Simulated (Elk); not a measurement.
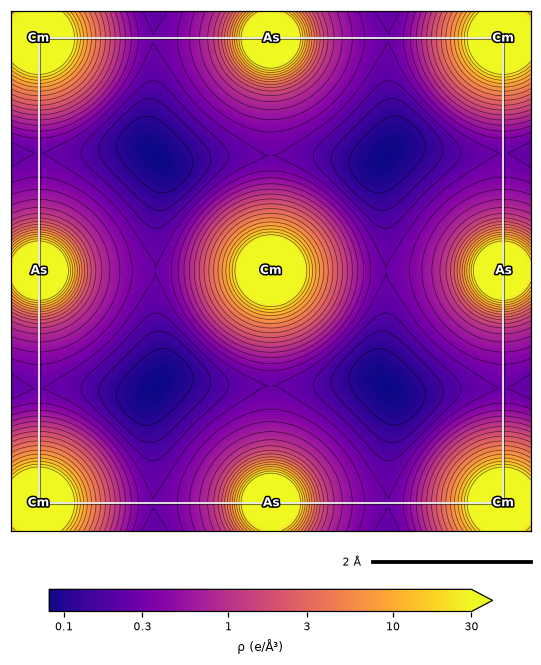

Figure 1: CmAs. Electron density on the (001) plane of the conventional cell.

Space group Fm-3m; no Hubbard U on the f states and no spin–orbit coupling; spin-polarised.

The calculation used DFT, PBE, all-electron APW+lo, Dirac cores, scalar-relativistic bands (Elk).

```
CELL_PARAMETERS angstrom
5.90100 0.00000 0.00000
0.00000 5.90100 0.00000
0.00000 0.00000 5.90100
ATOMIC_POSITIONS crystal
Cm 0.00000 0.00000 0.00000
Cm 0.50000 0.50000 0.00000
Cm 0.50000 0.00000 0.50000
Cm 0.00000 0.50000 0.50000
As 0.50000 0.00000 0.00000
As 0.00000 0.50000 0.00000
As 0.00000 0.00000 0.50000
As 0.50000 0.50000 0.50000
```

### What do the fields say about this system?

The section cuts through Cm and As sites.
Cm–As (2.95 Å): ρ is about 0.27 e/Å³ halfway.
Between the atoms the lowest density in this plane is 0.08 e/Å³.

### Does the calculation give a band gap?

It is gapless in this calculation (a metal or semimetal).

Run time: the Elk run behind this (2 atoms in its input) took 2.8 min (wall time) on one thread of Arm Neoverse V2. The command was `OMP_NUM_THREADS=1 elk`. The host was shared, so the time is rough.
